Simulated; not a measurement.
# ZnCr₂Se₄: spin-wave dispersion

ZnCr₂Se₄ (space group Fd3̄m, No. 227), a = 10.440 Å. Magnons computed with PBE with a Hubbard term (U − J = 3.5 eV on Cr, a chosen value on which the result depends), from exchange couplings between the atomic moments.

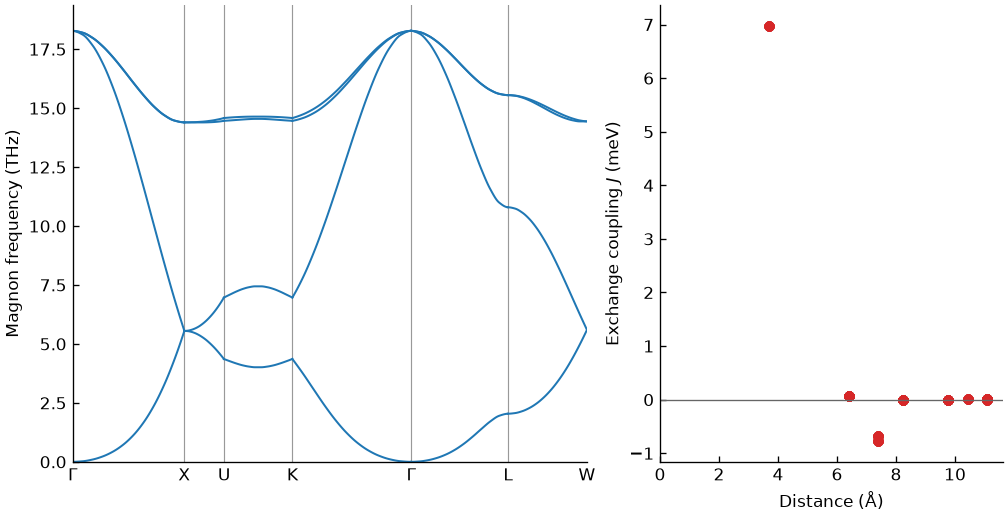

The order computed is ferromagnetic, with moments of 3.07 μB on Cr. It is the lowest of the few orders that were tried for this material, which needn't be the order found in nature. Four branches, one for each magnetic atom of the cell, reach up to 18.28 THz, at Γ. From Γ towards X the lowest branch starts as the square of the wavevector, as it should in a ferromagnet; the stiffness in that direction is about 34 meV Å². The right-hand panel shows the strongest couplings. The largest, 7.0 meV between Cr atoms 3.69 Å apart, favours parallel moments. Energies are minus the sum of J e·e′ over all pairs, each counted twice, with unit vectors e. The calculation knows no magnetic anisotropy, which would open a small gap at Γ.

The run (SCF, exchange couplings and bands, from a saved state, PBE+U, spin-polarised, ZnCr2Se4, 14 atoms, k-mesh 6×6×6, cutoff 420 eV) took 43 min on 4 threads of Arm Neoverse V1, shared host. The earlier runs whose files it reads are not counted.
